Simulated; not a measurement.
# V_O(2) in La₂O₃: formation energy and charge states

An O vacancy (V_O(2)) in La₂O₃ (P3̄m1), in a supercell of 90 atoms. The total energies were computed with PBEsol. The number in brackets tells inequivalent sites apart, in the order of the run's input. Zero on the horizontal axis is the valence edge.

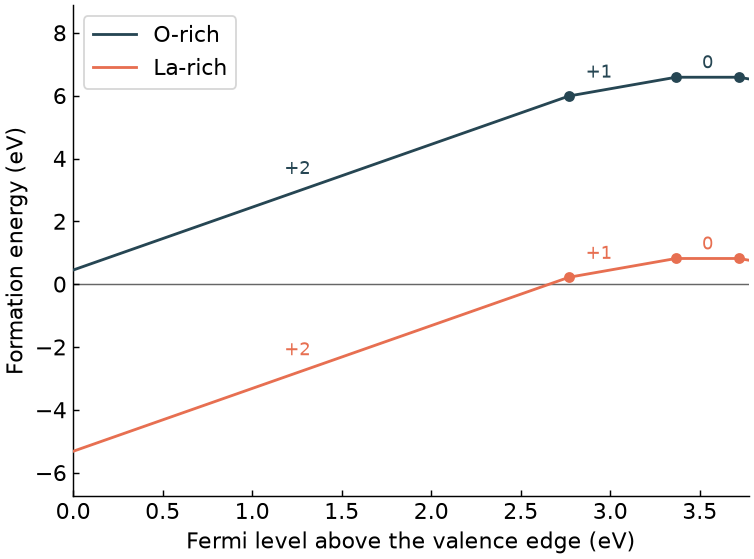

As the Fermi level rises through the gap, the lowest state goes +2 → +1 → 0 → −1. The transition levels are ε(+2/+1) = 2.77 eV, ε(+1/0) = 3.37 eV and ε(0/−1) = 3.72 eV above the valence edge. ε(0/−1) lies so close to a band edge that a cell of 90 atoms can't tell it from a shallow level. Going from O-rich to La-rich conditions lowers all formation energies by 5.77 eV and leaves the transition levels where they are. Under La-rich conditions the energy falls below zero for some positions of the Fermi level, where the crystal would take up the defect by itself. Each limit is set by that element alone; where another compound of these elements is stable, the true range is narrower. Charge states from +2 to −1 were run. The corrections for finite cell size reach 0.11 eV. PBEsol gives a gap of 3.77 eV, probably less than the measured one, and it can misplace deep levels by an eV or more.

Measured cost of this study's runs, whether or not they are used above, all on 8 threads of Arm Neoverse V2, shared host:

| run | level | formula | atoms | charge | k-mesh | cutoff | runs | wall time |
| --- | --- | --- | --- | --- | --- | --- | --- | --- |
| relaxation of atoms | PBEsol, spin-polarised | La36O53 | 89 | -1 | 1×1×1 | 420 eV | 1 | 13 min |
| relaxation of atoms | PBEsol | La36O53 | 89 | 0 | 1×1×1 | 420 eV | 1 | 2.5 min |
| relaxation of atoms | PBEsol, spin-polarised | La36O53 | 89 | +1 | 1×1×1 | 420 eV | 1 | 4.1 min |
| relaxation of atoms | PBEsol | La36O53 | 89 | +2 | 1×1×1 | 420 eV | 1 | 2 min |
| relaxation of atoms | PBEsol, spin-polarised | La36O53 | 89 | 0 | 1×1×1 | 420 eV | 1 | 9.1 min |
| relaxation of atoms | PBEsol | La2O3 | 5 in the unit cell | 0 | 1×1×1 | 420 eV | 1 | 27 s |
| SCF and bands | PBEsol | La2O3 | 5 | 0 | 8×8×5 | 420 eV | 2 | 2.7 to 2.9 s each |
| SCF and fields at the nuclei, from a saved state | PBEsol, spin-polarised | La36O53 | 89 | -1 | 2×2×2 | 420 eV | 1 | 10 min |
| SCF, from a saved state | PBEsol | La36O53 | 89 | 0 | 2×2×2 | 420 eV | 4 | 2.4 to 3 min each |
| SCF and fields at the nuclei, from a saved state | PBEsol, spin-polarised | La36O53 | 89 | +1 | 2×2×2 | 420 eV | 1 | 5.9 min |
| SCF, from a saved state | PBEsol | La36O53 | 89 | +2 | 2×2×2 | 420 eV | 1 | 3.1 min |
| SCF and fields at the nuclei, from a saved state | PBEsol, spin-polarised | La36O53 | 89 | 0 | 2×2×2 | 420 eV | 1 | 7.2 min |
| SCF | PBEsol | La2O3 | 90 | 0 | 2×2×2 | 420 eV | 1 | 70 s |
| place-levels (post-processing) | PBEsol | La36O53 | 89 | 0 | – | – | 1 | 0.6 s |

Each time is that of one step. Some steps read the files of earlier runs, which need not all be listed here.
